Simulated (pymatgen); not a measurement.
# AlNi with part of its Ni replaced by Mn

AlNi (space group Pm3̄m, No. 221), with a = 2.881 Å. Kinematic patterns for neutrons of 1 Å, with 30 % of the Ni atoms replaced at random by Mn. Each pattern is scaled to its strongest line.

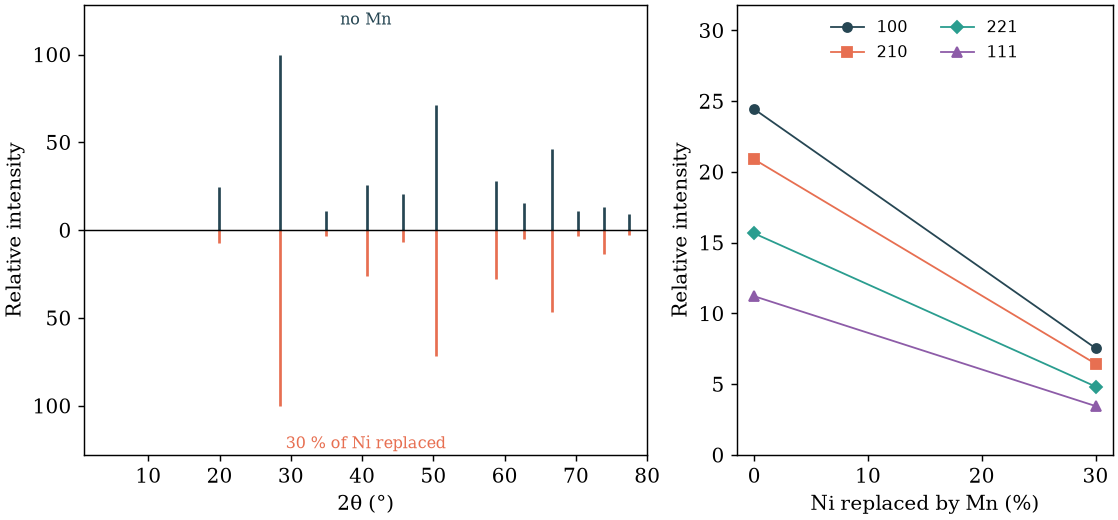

(100) at 19.99° changes most, from 24 % of the strongest line to 8 %. For neutrons Ni has a scattering length of 10.3 fm and Mn one of −3.7 fm, so the site's average goes to 6.1 fm. The cell was kept fixed, so the lines stay where they are; in a real solid solution the lattice constants would change too and shift them.

Values given without a source come from calculations.

Run times and hardware (pymatgen, neutron powder pattern, AlNi): 2 runs, 2.5 s each, on 1 thread of Arm Neoverse N1, shared host.
